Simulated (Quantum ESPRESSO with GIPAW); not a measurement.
# Structure of MgCO₃

Magnesite (MgCO₃) (space group R3̄c, No. 167); a = 4.645 Å and c = 14.860 Å. Cell and atoms were relaxed with PBEsol in Quantum ESPRESSO with GIPAW.

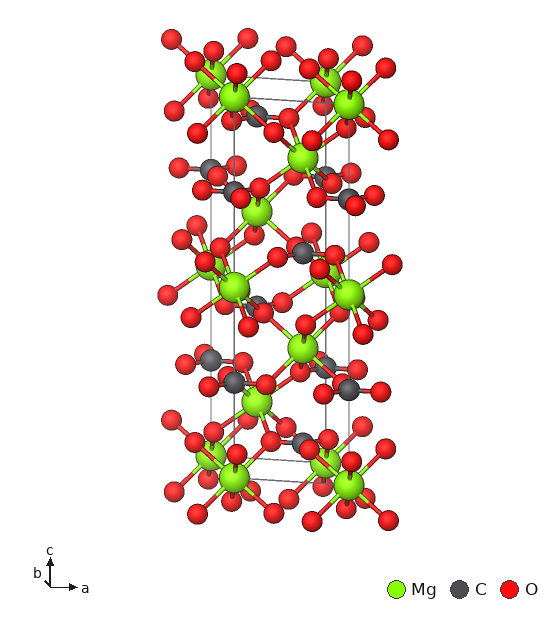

Thin lines mark the conventional cell. Atoms beyond the cell are drawn where they complete the neighbours of those inside.

Each Mg has six O neighbours, 2.10 Å away, at the corners of an octahedron. Around each C lie three O, in a flat triangle, 1.29 Å away. The MgO₆ octahedra share corners with one another. Each O is bound to one C and two Mg. Taken together, the bonds run through the whole crystal in three dimensions.

With 6 formula units in a cell of 277.6 Å³ the density is 3.03 g/cm³.

Cost of the run (Quantum ESPRESSO's pw.x, cell relaxation, PBEsol, MgCO3, 10 atoms, k-mesh 4×4×4, cutoff 65 Ry): 8.6 min of wall time on 4 MPI ranks of Arm Neoverse V1, shared host.

[This study's Quantum ESPRESSO runs used a patched development version (8.0dev).]
